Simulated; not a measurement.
# Real and imaginary parts of ε for TiO₂

Rutile (TiO₂) in the tetragonal space group P4₂/mnm, a = 4.592 Å and c = 2.957 Å. The program computed the response with PBE, for independent particles, on a mesh of 6 × 6 × 10 k-points with the bands interpolated in between, with Gaussian lines of 0.17 eV full width.

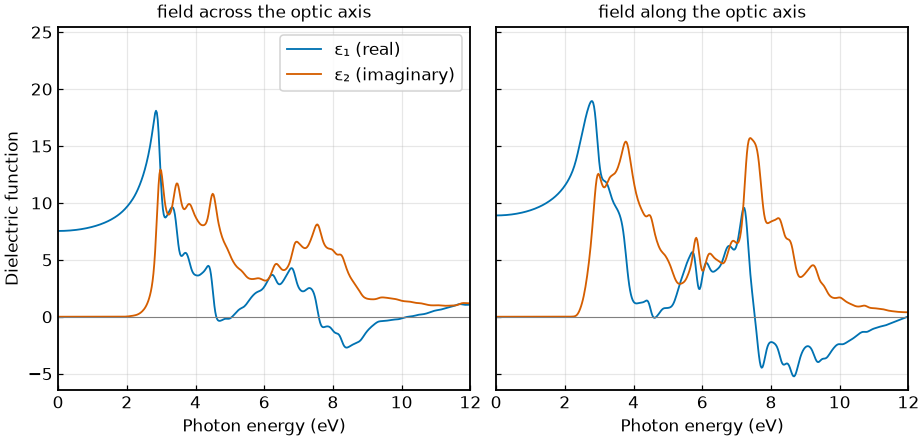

The curve of ε₁ starts from ε∞ = 7.53 with the field across the optic axis, which gives a refractive index of 2.74 for light well below the gap. ε₂ is largest at 3.0 eV, where it reaches 12.9, with further clear peaks at 3.5, 4.5 and 7.5 eV. With the field along the optic axis, ε₁ starts from 8.90 (an index of 2.98). ε₂ is largest at 7.4 eV (15.7) and almost as large at 3.8 eV, with further clear peaks at 3.0 and 5.8 eV. The smallest vertical gap is 1.90 eV, yet ε₂ stays very small up to about 2.3 eV: the transitions in between are weak.

The attraction between electron and hole is left out; it would move strength to lower energies. Local fields are left out too. Since PBE tends to underestimate gaps, a measured spectrum probably starts at higher energy, and what the run absorbs below the true gap is an error of the functional.

Run time: 15 s on 4 threads of Intel Xeon Platinum 8488C (Sapphire Rapids), shared host (SCF, optical response and bands, PBE, TiO2, 6 atoms, k-mesh 5×5×8, cutoff 420 eV, dense mesh 6×6×10).
